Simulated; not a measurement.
# The (110) face of SnP (12-atom slab): surface electronic structure

Wanted: the bands by layer, the work function or ionisation potential, and valence spectra of the (110) face of SnP (12-atom slab).

Calculated with an electronic-structure code; DFT, PBEsol, plane-wave PAW, default files, scalar-relativistic, in the first sound run; inputs show where later runs differ.

### 1. Starting point

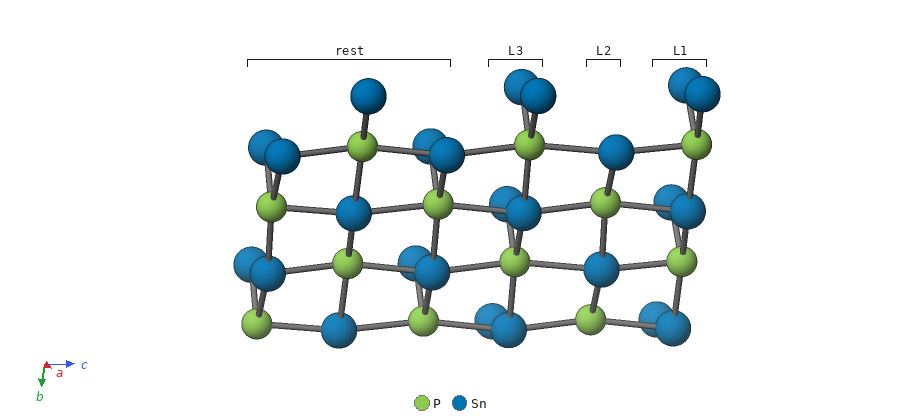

Start, viewed from the side, with the c axis across the page; phosphorus green, tin blue. 1×2×1 cells are drawn. Bonds to atoms that aren't drawn are left out. Some periodic images of atoms are drawn too.

The cell holds 12 atoms: 6 P and 6 Sn. Cell: a = 4.028 Å, b = 5.418 Å, c = 26.545 Å, α = 90.0°, β = 90.0°, γ = 132.3°. It derives from SnP. How the cell was made: stoichiometric; both faces alike. Regions: L1, 2 atoms (1 Sn and 1 P); L2, 2 atoms (1 Sn and 1 P); L3, 2 atoms (1 P and 1 Sn); rest, 6 atoms (3 P and 3 Sn). Vacuum lies along c.

### 2. Bands by layer

The main run: bands along the zone's path, each state's share in the top and middle regions, the DOS and the planar potential.

Input file input.yaml:

```yaml
crystal:
  lattice:
    - [4.0283523617, 0.0, 0.0]
    - [-3.6433160961, 4.0099089546, 0.0]
    - [0.0, 0.0, 26.5446303936]
  atoms:
    - { symbol: P, position: [0.8742256541, 0.4371128271, 0.7537837324] }
    - { symbol: Sn, position: [0.9963707017, 0.9981853509, 0.7507354754] }
    - { symbol: P, position: [0.8584623399, 0.92923117, 0.6521059788] }
    - { symbol: Sn, position: [0.9821673461, 0.4910836731, 0.655040419] }
    - { symbol: P, position: [0.856, 0.428, 0.551025877] }
    - { symbol: Sn, position: [1.0, 1.0, 0.551025877] }
    - { symbol: P, position: [0.856, 0.928, 0.448974123] }
    - { symbol: Sn, position: [1.0, 0.5, 0.448974123] }
    - { symbol: P, position: [0.8584623399, 0.42923117, 0.3478940212] }
    - { symbol: Sn, position: [0.9821673461, 0.9910836731, 0.344959581] }
    - { symbol: P, position: [0.8742256541, 0.9371128271, 0.2462162676] }
    - { symbol: Sn, position: [0.9963707017, 0.4981853509, 0.2492645246] }
kpoints:
  mp_grid: { grid: [10, 10, 1] }
scf:
  occupations: { method: fermi_dirac, width: 0.02 }
  n_extra_bands: 15
hamiltonian:
  xc: pbesol
  pseudopotentials: { kind: paw }
output:
  forces: true
  write_potential: true
  volumetric_format: []
  dos:
    projected: true
    de: 0.05
    e_range: [-30, 12]
    method: { smearing: { sigma: 0.12, scheme: gaussian } }
  eigenstates:
    kpoints:
      - [0.5, 0.0, 0.0]
      - [0.4375, 0.0, 0.0]
      - [0.375, 0.0, 0.0]
      - [0.3125, 0.0, 0.0]
      - [0.25, 0.0, 0.0]
      - [0.1875, 0.0, 0.0]
      # [... 20 more points ...]
      - [0.07142857, 0.07142857, 0.0]
      - [0.03571429, 0.03571429, 0.0]
    e_range: [-8.0, 6.0]
    unfold:
      supercell_matrix: [[1, 0, 0], [0, 1, 0], [0, 0, 1]]
      layers:
        axis: 3
        edges: [0.095527, 0.298579, 0.450628, 0.549372, 0.704412, 0.904472]
```

On the command line:

```bash
dft run input.yaml --threads 8 --pin off --max-ram 20480MiB --backend cpu --events-out ev --progress --plain --runs-dir out
```

Numbers of over 12 decimals in the logs are rounded to 6 here.

What it wrote:

```text
scf.n_extra_bands = 15 over 57 filled bands (N_el = 114.0): the run solves 72 bands
Engine: dft, aarch64-unknown-linux-gnu
Pseudopotentials: kind: paw
Pseudopotential: P, paw, valence charge 5, recommended cutoff 420 eV (normal), P.paw
Pseudopotential: Sn, paw, valence charge 14, recommended cutoff 420 eV (normal), Sn.paw
Functional definition: PBEsol
  exchange = pbesol_x
  correlation = pbesol_c
Crystal: 12 atoms, lattice volume = 428.784 Å³
Basis set: ecut = 420 eV, 8369 PW (Γ), exchange–correlation on 54×80×360 points (8 copies of the dense FFT grid, shifted against one another)
Bands: 72, of which v1, the nominal top of the filled ones, is band 57 counted from 1 (56 counted from 0)
Symmetry: 4 space group operations
Space group: Aem2 (ITA 39), of the structure as read, at distance tolerance 7.5e-5 Å
k-points: 31 of 100 (time reversal used)
Non-local potential: P, projectors of the file, l = 0: 2, l = 1: 2, l = 2: 2
Non-local potential: Sn, projectors of the file, l = 0: 2, l = 1: 2, l = 2: 2, l = 3: 2
PAW form: soft (Blöchl's): semilocal exchange-correlation on the pseudo side does not see the compensation charge
PAW frozen core: P, regenerated for the run's functional, and the local potential with it (the file was generated under x = pbe(κ = 0.804, μ = 0.219515), c = pbe(β = 0.066725))
PAW frozen core: Sn, regenerated for the run's functional, and the local potential with it (the file was generated under x = pbe(κ = 0.804, μ = 0.219515), c = pbe(β = 0.066725))
PAW one-centre angular grid: P, 110 points (default); XC on 64 Gauss nodes
PAW one-centre angular grid: Sn, 590 points (default); XC on 64 Gauss nodes
Initial density: superposition of atomic densities (neutral atoms: chi_scale 0, normalization atom), corrected by the library's trained network
Initial wavefunctions: pseudopotential atomic-orbital guess
Functional: x = pbesol(κ = 0.804, μ = 0.123457), c = pbesol(β = 0.046)
SCF iter   1: F=—  HF=-40138.476564 eV  |F-HF|=—  |Δ(HF+E_count)|=         —  Δρ=3.56e-3  dr2=9.69e-2  ethr=1.77e-3  ⟨swp⟩=10.2  Hψ=11830  notcnv=0  defer=48
preconditioner: auto → LDOS  [insulator: Δε(μ)=0.045 eV  Ē_g=16.577 eV  σ=0.020 eV  W_gap=0.51  n_scr=80 (ndim 8)  ℏωp=19.1 eV  f_vac=0.355  D(μ)=3.64/eV (n_scr^D=10)  ε∞_Penn≈2.3  β→1.0]
SCF iter   2: F=—  HF=-40138.448244 eV  |F-HF|=—  |Δ(HF+E_count)|=   2.83e-2  Δρ=1.69e-3  dr2=2.40e-2  ethr=8.50e-5  ⟨swp⟩=3.7  Hψ=4614  notcnv=0  defer=250
SCF iter   3: F=—  HF=-40138.442658 eV  |F-HF|=—  |Δ(HF+E_count)|=   5.59e-3  Δρ=6.59e-4  dr2=5.17e-3  ethr=2.11e-5  ⟨swp⟩=3.0  Hψ=3948  notcnv=0  defer=250
SCF iter   4: F=—  HF=-40138.441323 eV  |F-HF|=—  |Δ(HF+E_count)|=   1.33e-3  Δρ=1.58e-4  dr2=1.81e-4  ethr=4.54e-6  ⟨swp⟩=2.1  Hψ=3763  notcnv=0  defer=250
SCF iter   5: F=—  HF=-40138.441291 eV  |F-HF|=—  |Δ(HF+E_count)|=   3.21e-5  Δρ=5.51e-5  dr2=3.60e-5  ethr=1.59e-7  ⟨swp⟩=2.7  Hψ=3813  notcnv=0  defer=250
SCF iter   6: F=—  HF=-40138.441396 eV  |F-HF|=—  |Δ(HF+E_count)|=   1.05e-4  Δρ=1.76e-5  dr2=3.64e-6  ethr=3.16e-8  ⟨swp⟩=2.0  Hψ=3425  notcnv=0  defer=250
SCF iter   7: F=—  HF=-40138.441396 eV  |F-HF|=—  |Δ(HF+E_count)|=   5.77e-7  Δρ=6.59e-6  dr2=3.56e-7  ethr=3.20e-9  ⟨swp⟩=2.0  Hψ=3145  notcnv=0  defer=250
SCF iter   8: F=-40138.441396 eV  HF=-40138.441396 eV  |F-HF|=1.37e-9  |Δ(HF+E_count)|=   2.96e-8  Δρ=1.68e-6  dr2=1.85e-8  ethr=8.77e-11  ⟨swp⟩=21.5  Hψ=21548  notcnv=0
SCF 1 converged in 8 iterations: F = -40138.441396 eV  dr2 = 1.85e-8
  greatest PAW one-centre occupation: 0.992 electrons in one spin orbital (limit 2), on the Sn atom at site 9 (counted from 0), in its partial waves of l = 2
NSCF: frozen V_eff on 28 k-points
WARN: The output density's exchange-correlation potential varies sharply where the density is thin. Do not read a vacuum level from v_tot or v_xc, or from such a field of the output density. On a cell that repeats whose density bears no net charge and no dipole along the vacuum's axis use v_es (v_loc + v_h of the components); under efield.dipole_correction with no amplitude use v_es + v_field, which holds any externa [...]
SCF converged after 8 iterations
Free energy (F): -40138.441396 eV
Harris-Foulkes:  -40138.441396 eV  (|F-HF|=1.37e-9)
Internal energy: -40138.435858 eV  (E = F + TS)
E sigma→0 (E₀):  -40138.438627 eV
Entropy (-TS):   -0.005539 eV (-0.462 meV/atom)
Fermi energy:    4.420350 eV
--- Per-component energies (eV) ---
  E_band       = -1073.025473
  E_kinetic    = 1539.353457
  E_local      = -57000.501346  (includes V_loc(G=0)·N_el)
  E_nonlocal   = 23.276941
  E_hartree    = 28743.982914
  E_xc         = -2638.893316
  E_vxc        = -942.614389  (∫ρ·V_xc dr)
  E_paw        = -27719.694906  (= ΣΔE_a)
  E_vpaw       = -2180.509325  (= ΣTr[D̂ρ^β])
  E_aug_tail   = 0.000015  (compensation charges beyond the density's cutoff)
  E_ewald      = 16912.054768
  E_core_change = 1.985615  (= ΣΔE_core)
  E_smearing   = -0.005539  (= −TS)
  E_closure    = -0.000000  (closes the sum)
  Σ components = -40138.441396   (vs F -40138.441396, Δ=0.00e0)
--- Forces (eV/Å), atoms counted from 1 ---
  atom   1  P      0.02630818     0.02390304     0.09167535
  atom   2  Sn    -0.03016245    -0.02740495    -0.05282023
  atom   3  P     -0.00369542    -0.00335758     0.01321676
  atom   4  Sn     0.01898710     0.01725127    -0.04672406
  atom   5  P      0.24320534     0.22097109    -0.13236952
  atom   6  Sn    -0.25464485    -0.23136477    -0.14443604
  atom   7  P      0.24320534     0.22097109     0.13236952
  atom   8  Sn    -0.25464485    -0.23136477     0.14443604
  atom   9  P     -0.00369542    -0.00335758    -0.01321676
  atom  10  Sn     0.01898710     0.01725127     0.04672406
  atom  11  P      0.02630818     0.02390304    -0.09167535
  atom  12  Sn    -0.03016245    -0.02740495     0.05282023
  max |Σ_I F_I| component: 4.19e-6 eV/Å
--- Band table (eV; the first three rows and the last of 31) ---
  k-point 0: bands = [... 53 lower, 2.8528, 2.9127, 3.0854, 3.3856, 3.7728, 4.5692, 5.1734, 6.3085, ... 11 higher]
  k-point 1: bands = [... 53 lower, 2.9390, 3.0951, 3.1871, 3.8337, 3.8344, 4.6760, 5.1473, 6.6480, ... 11 higher]
  k-point 2: bands = [... 53 lower, 3.0323, 3.1435, 3.3290, 4.1941, 4.5085, 4.9841, 5.1726, 6.6240, ... 11 higher]
  k-point 30: bands = [... 53 lower, 1.2472, 1.2568, 2.0531, 2.6311, 3.5312, 4.4287, 5.1244, 6.5927, ... 11 higher]
```

Run time: 42 s. Hardware: 8 threads of Arm Neoverse V1, shared host; peak memory 2.2 GiB; 5.6 min of CPU time.

This step gave:

```yaml
free_energy: -40138.4414 eV
energy_at_zero_smearing: -40138.4386 eV
smearing_term_ts: 0.005539 eV
fermi_energy: 4.420 eV
symmetry_operations: 4
zero_of_energy: Fermi level
share_of_occupied_states_in_no_projected_shell: 0.0042 of the occupied states in the window
dos_at_the_fermi_level: 4.599 states/eV/cell
work_function_upper_face: 4.244 eV
work_function_lower_face: 4.244 eV
```

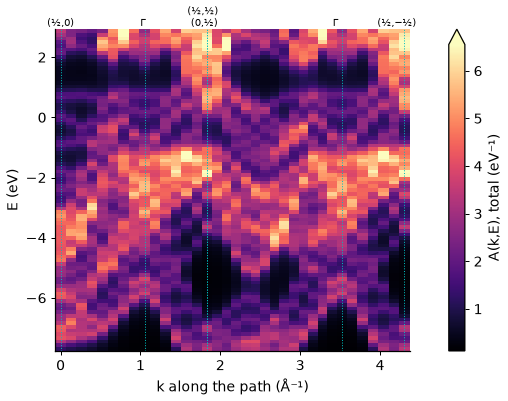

A(k,E), total over k along the path and E. Zero: Fermi level.

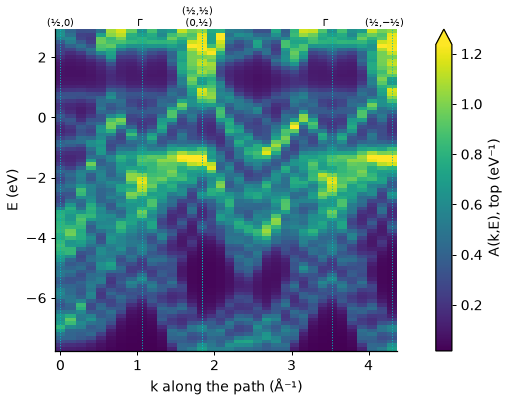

A(k,E), top over k along the path and E. Zero: Fermi level.

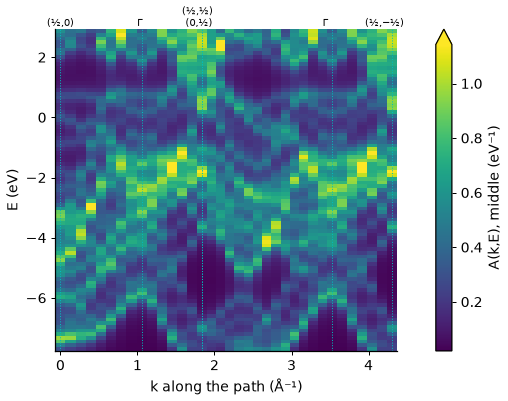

A(k,E), middle over k along the path and E. Zero: Fermi level.

Peaks of A(k,E) at the labelled points: for each region the eleven nearest the zero at most, each over 6 % of that point's highest, and the highest may be left out; weight and spread sum the levels within three half widths or 0.3 eV, so near peaks share levels. Peaks of the spectral function, the first 40 of 152 rows:

| point | weight on | E (eV) | A (1/eV) | weight near the peak | rms spread of levels (eV) |
| --- | --- | --- | --- | --- | --- |
| (½,0) | total | -4 | 4.33 | 5 | 0.315 |
| (½,0) | total | -3.78 | 4.313 | 5 | 0.307 |
| (½,0) | total | -3.22 | 5.147 | 5 | 0.238 |
| (½,0) | total | -2.36 | 2.265 | 2 | 0.289 |
| (½,0) | total | -1.8 | 2.094 | 2 | 0.289 |
| (½,0) | total | -0.88 | 1.923 | 1 | 0 |
| (½,0) | total | 0.02 | 1.932 | 1 | 0 |
| (½,0) | total | 0.7 | 1.898 | 1 | 0 |
| (½,0) | total | 2.18 | 2.159 | 2 | 0.261 |
| (½,0) | top | -4.22 | 0.862 | 1.058 | 0.334 |
| (½,0) | top | -3.76 | 0.831 | 1.245 | 0.388 |
| (½,0) | top | -3.22 | 0.812 | 0.878 | 0.252 |
| (½,0) | top | -2.36 | 0.449 | 0.408 | 0.289 |
| (½,0) | top | -1.8 | 0.417 | 0.408 | 0.289 |
| (½,0) | top | -0.88 | 0.429 | 0.231 | 0 |
| (½,0) | top | 0 | 0.355 | 0.182 | 0 |
| (½,0) | top | 0.7 | 0.356 | 0.189 | 0 |
| (½,0) | top | 2.74 | 0.63 | 0.821 | 0.301 |
| (½,0) | middle | -4.72 | 0.948 | 0.955 | 0.309 |
| (½,0) | middle | -3.22 | 0.927 | 0.819 | 0.201 |
| (½,0) | middle | -2.38 | 0.326 | 0.262 | 0.288 |
| (½,0) | middle | -1.8 | 0.271 | 0.262 | 0.288 |
| (½,0) | middle | -0.88 | 0.26 | 0.132 | 0 |
| (½,0) | middle | 0.02 | 0.316 | 0.167 | 0 |
| (½,0) | middle | 0.7 | 0.294 | 0.153 | 0 |
| (½,0) | middle | 2.18 | 0.463 | 0.361 | 0.248 |
| Γ | total | -3.7 | 3.726 | 6 | 0.405 |
| Γ | total | -3.16 | 5.563 | 5 | 0.28 |
| Γ | total | -2.36 | 5.672 | 6 | 0.281 |
| Γ | total | -1.52 | 5.218 | 6 | 0.356 |
| Γ | total | -0.68 | 2.621 | 2 | 0.194 |
| Γ | total | 0.14 | 2.154 | 1 | 0 |
| Γ | total | 0.74 | 2.077 | 2 | 0.302 |
| Γ | total | 1.94 | 2.609 | 3 | 0.249 |
| Γ | total | 2.56 | 3.717 | 4 | 0.305 |
| Γ | top | -5.36 | 0.61 | 0.485 | 0.229 |
| Γ | top | -4.42 | 0.564 | 0.447 | 0.197 |
| Γ | top | -3.18 | 0.965 | 0.802 | 0.253 |
| Γ | top | -2.12 | 1.204 | 1.207 | 0.263 |
| Γ | top | -1.38 | 0.919 | 0.934 | 0.311 |

The DOS has structure finer than the step of the table below, so its rows give means over 2.5 eV, whole bins alone (the curve runs from -23.4 to 2.58 eV). Peaks (eV: height): total -21.43: 209; P 3p -3.23: 4.56, -2.62: 5.34, -1.82: 5.88, 0.68: 3.08; Sn 5p -10.43: 1.87, -3.23: 2.58, 0.68: 2.03, 2.48: 5.32; Sn 5s -7.53: 3.36, -6.92: 2.84, -6.22: 1.85, 0.68: 1.44; P 3s -10.43: 4.95, -10.12: 4.84, -6.22: 0.977, 2.38: 0.830.

DOS against E, zero at the Fermi level; means over each step; values in states/eV/cell:

| E (eV) | total | P 3p | Sn 5p | Sn 5s | P 3s | Sn 4d |
| --- | --- | --- | --- | --- | --- | --- |
| -20.0 | 1.35 | 0.00172 | 2.8e-4 | 2.5e-5 | 5.2e-4 | 1.35 |
| -17.5 | 0 | 0 | 0 | 0 | 0 | 0 |
| -15.0 | 0 | 0 | 0 | 0 | 0 | 0 |
| -12.5 | 1.60 | 0.0881 | 0.341 | 0.422 | 0.745 | 0.00249 |
| -10.0 | 3.20 | 0.0930 | 0.721 | 0.333 | 2.02 | 0.0181 |
| -7.5 | 3.55 | 1.17 | 0.240 | 1.73 | 0.389 | 0.00685 |
| -5.0 | 3.74 | 1.70 | 1.09 | 0.558 | 0.354 | 0.00757 |
| -2.5 | 7.36 | 4.61 | 2.08 | 0.342 | 0.229 | 0.0212 |
| 0.0 | 4.37 | 1.97 | 1.27 | 0.754 | 0.223 | 0.00870 |

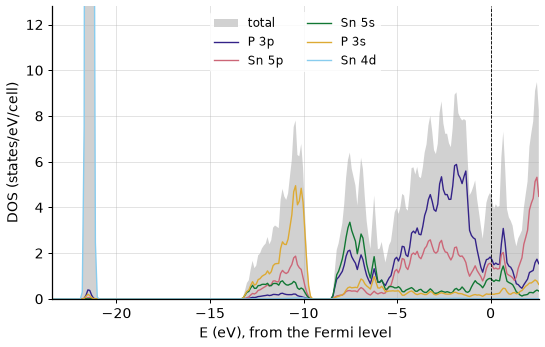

DOS against E. The peaks of deep states run off the scale.

Simulated valence spectra by photon energy, shown to 13 eV, since a deeper line would dwarf them at some energies; the 100 % can be that line's tail at the edge; this run's widths, added to any smearing of the DOS itself: Gaussian 0.3 eV, Lorentzian 0.05 eV. Table of intensity by binding energy, zero at the Fermi level; values in % of the maximum within 13 eV:

| binding energy (eV) | 21.2 eV | 100 eV | 400 eV | 1486.7 eV | 5414.7 eV |
| --- | --- | --- | --- | --- | --- |
| 0 | 27.5 | 22.2 | 18.7 | 16.4 | 20.3 |
| 2 | 93.6 | 92.1 | 64.2 | 38.5 | 34.3 |
| 4 | 64.0 | 49.5 | 40.7 | 31.8 | 33.4 |
| 6 | 14.3 | 28.4 | 27.8 | 27.8 | 37.4 |
| 8 | 12.6 | 22.6 | 25.0 | 28.3 | 46.6 |
| 10 | 25.4 | 71.9 | 72.8 | 72.3 | 70.3 |
| 12 | - | 20.8 | 25.9 | 31.2 | 38.7 |

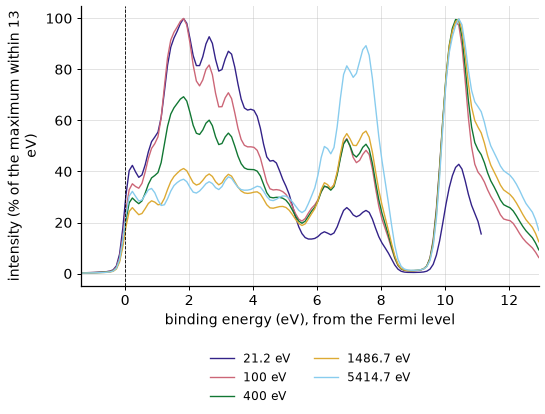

Intensity, plotted against binding energy.

Maxima picked by a test of local sharpness, so broad peaks and shoulders can be missing; peaks within 0.45 eV of a curve's cut are left out. Valence peaks, by row, the first 40 of 51 rows:

| photon energy (eV) | binding energy (eV) | height (% of the maximum within 13 eV) | main shell | its share (%) |
| --- | --- | --- | --- | --- |
| 21.2 | 10.4 | 42.86 | Sn 5p | 70.81 |
| 21.2 | 7.55 | 24.78 | P 3p | 72.8 |
| 21.2 | 6.9 | 25.88 | P 3p | 65.74 |
| 21.2 | 6.25 | 16.38 | P 3p | 62.49 |
| 21.2 | 3.95 | 64.42 | Sn 5p | 53.55 |
| 21.2 | 3.25 | 87.4 | Sn 5p | 50.06 |
| 21.2 | 2.65 | 92.86 | P 3p | 54.13 |
| 21.2 | 1.85 | 100 | P 3p | 60.07 |
| 21.2 | 0.2 | 42.7 | Sn 5p | 58.9 |
| 100 | 21.4 | 4183 | Sn 4d | 99.88 |
| 100 | 10.35 | 99.07 | P 3s | 91.53 |
| 100 | 7.55 | 48.38 | P 3p | 49.9 |
| 100 | 6.9 | 53.12 | P 3p | 46.76 |
| 100 | 6.25 | 34.38 | P 3p | 42.54 |
| 100 | 3.2 | 70.83 | P 3p | 87.59 |
| 100 | 2.6 | 81.92 | P 3p | 90.3 |
| 100 | 1.8 | 100 | P 3p | 90.85 |
| 100 | 0.2 | 35.2 | P 3p | 75.42 |
| 400 | 21.4 | 7578 | Sn 4d | 99.95 |
| 400 | 10.35 | 100 | P 3s | 84.14 |
| 400 | 7.5 | 50.69 | Sn 5s | 48.91 |
| 400 | 6.9 | 52.74 | Sn 5s | 44.19 |
| 400 | 6.25 | 34.5 | Sn 5s | 35.79 |
| 400 | 3.25 | 55.06 | P 3p | 66.73 |
| 400 | 2.6 | 60.2 | P 3p | 71.46 |
| 400 | 1.8 | 69.29 | P 3p | 73.8 |
| 400 | 0.2 | 29.69 | P 3p | 48.87 |
| 1487 | 21.45 | 8072 | Sn 4d | 99.97 |
| 1487 | 10.4 | 100 | P 3s | 76.1 |
| 1487 | 7.5 | 55.95 | Sn 5s | 71.37 |
| 1487 | 6.9 | 54.95 | Sn 5s | 63.21 |
| 1487 | 6.25 | 35.81 | Sn 5s | 52.86 |
| 1487 | 4.9 | 26.34 | Sn 5p | 35.33 |
| 1487 | 4.1 | 32.08 | Sn 5p | 44.09 |
| 1487 | 3.25 | 38.97 | Sn 5p | 46.01 |
| 1487 | 2.65 | 39.02 | Sn 5p | 44.43 |
| 1487 | 1.85 | 41.18 | Sn 5p | 38.17 |
| 1487 | 0.85 | 28.57 | Sn 5p | 33.8 |
| 1487 | 0.2 | 25.99 | Sn 5s | 36.06 |
| 5415 | 21.45 | 2861 | Sn 4d | 99.92 |

The planar mean, electrostatic potential oscillates, so the rows of the table below give means over windows of 2.73 Å about each position, cut where the curve ends. Its maxima inside the range that stand out by 2 % of the span (Å: eV): 7.8: 0.968, 10.6: 1.56, 13.3: 1.53, 15.9: 1.56, 18.7: 0.968. Its minima: 6.5: -8.50, 9.3: -8.68, 11.9: -8.49, 14.6: -8.49, 17.3: -8.68, 20.1: -8.50.

From the Fermi level. Table of planar mean, electrostatic potential by z; means over each step:

| z (Å) | planar mean, electrostatic potential (eV) |
| --- | --- |
| 1.36 | 4.24 |
| 4.09 | 3.89 |
| 6.82 | -3.84 |
| 9.55 | -3.84 |
| 12.28 | -3.86 |
| 15.01 | -3.82 |
| 17.74 | -4.08 |
| 20.47 | -3.01 |
| 23.20 | 4.20 |
| 25.93 | 4.24 |

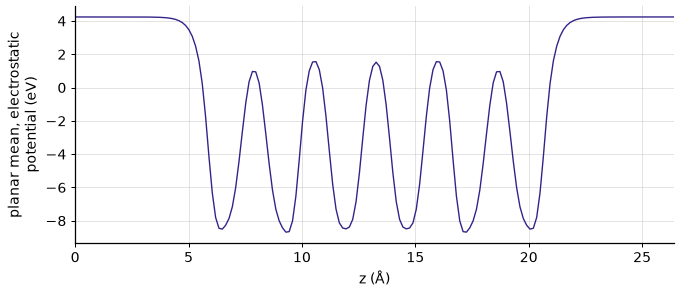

Planar mean, electrostatic potential, plotted against z.

The intensity has structure finer than the step of the table below, so its rows give means over 2.5 eV, whole bins alone (the curve runs from -23.4 to 1.38 eV). Peaks (eV: height): P K-beta -2.02: 100.0; P K-beta, E along x -2.02: 101; P K-beta, E along y -2.02: 98.7; P K-beta, E along z -1.93: 101; P L2,3 -10.43: 99.8, -6.72: 17.2.

Shapes are the site's partial DOS without matrix elements, which overweights lines from ligand s bands. Table of intensity by emission energy less the core level's binding energy, zero at the Fermi level; means over each step; values in % of the unpolarised maximum:

| emission energy less the core level's binding energy (eV) | P K-beta | P K-beta, E along x | P K-beta, E along y | P K-beta, E along z | P L2,3 |
| --- | --- | --- | --- | --- | --- |
| -20.0 | 0.510 | 0.512 | 0.515 | 0.504 | 0.162 |
| -17.5 | 0.266 | 0.266 | 0.267 | 0.264 | 0.0279 |
| -15.0 | 0.449 | 0.446 | 0.448 | 0.450 | 0.116 |
| -12.5 | 2.55 | 2.49 | 2.51 | 2.66 | 21.5 |
| -10.0 | 4.25 | 4.19 | 4.25 | 4.30 | 52.9 |
| -7.5 | 25.0 | 25.5 | 25.9 | 23.8 | 10.6 |
| -5.0 | 41.4 | 41.7 | 42.2 | 40.1 | 9.53 |
| -2.5 | 90.5 | 91.1 | 89.6 | 90.7 | 6.12 |
| 0.0 | 30.4 | 29.7 | 28.9 | 32.0 | 2.31 |

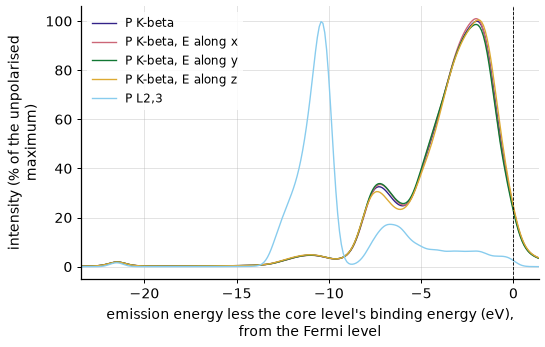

Intensity against emission energy less the core level's binding energy.

[end of part 1 of 3]

[Logs are printed without paths, hosts, clocks, repeated set-up lines and the standing remarks that a program may print on its own settings, such as how far it seeks lower states.]

[Hosts, paths, dates, database ids (printed as entryN), source tags and the programs' standing remarks are cut or masked in the printed files.]

[Maps of the electrostatic potential energy from the program leave out the sawtooth potential of an applied field or a dipole correction, so their vacuum need not be flat; work functions include it.]
